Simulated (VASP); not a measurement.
# How the atoms of NiTe₂ vibrate

NiTe₂ in the trigonal space group P3̄m1. Drawn is one of the zone-centre modes. The arrows give direction and relative size of each atom's displacement. Modes computed with PBEsol+U in VASP (10 × 10 × 6 k-points), at the computed lattice constants.

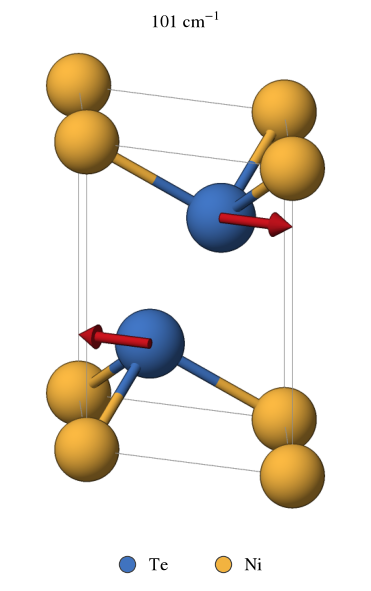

The mode at 101 cm⁻¹ is twofold, so the motion can also point elsewhere; in it only Te atoms move.

The run is spin-polarised.

The run (VASP, finite displacements, PBEsol+U, spin-polarised, NiTe2, 3 atoms, k-mesh 10×10×6, cutoff 450 eV) took 7.1 min on 4 MPI ranks of AMD EPYC 7R43 (Zen 3), shared host.
